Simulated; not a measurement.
# Bi₂Te₃: electron bands

Tellurobismuthite (Bi₂Te₃) (space group R3̄m, No. 166); a = 4.386 Å and c = 30.497 Å. The plot shows bands taken from a PBE calculation with spin–orbit coupling by the program (a plane-wave cutoff of 420 eV and 9 × 9 × 9 k-points). Dots are the computed points. Zero is the top of the valence band.

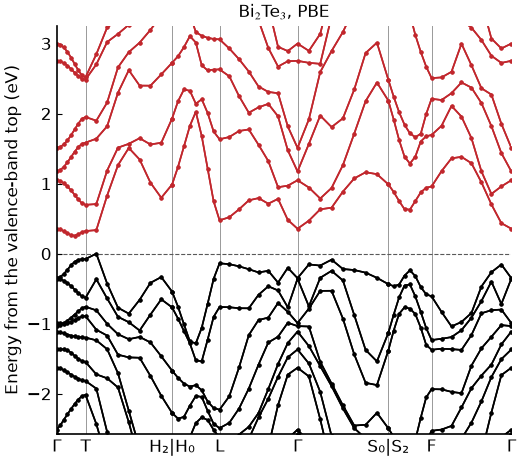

**Where on the path does the valence band peak?** Between T and H₂ (about 13 % of the way from T).

**Where does the lowest empty state lie?** Between T and Γ (about 38 % of the way from T).

**Is the gap on this path direct, and how large is it?** Indirect, 0.26 eV; the smallest vertical gap is 0.34 eV.

Gaps from PBE tend to fall short of measured ones, often by a third or more.

Wall times of the underlying runs (PBE, spin-orbit, Bi2Te3, 5 atoms, k-mesh 9×9×9, cutoff 420 eV), all on 4 threads of Arm Neoverse V1, shared host:

| run | dense mesh | wall time |
| --- | --- | --- |
| SCF | – | 99 s |
| SCF, dense-mesh levels and bands, from a saved state | 12×12×12 | 7.6 min |
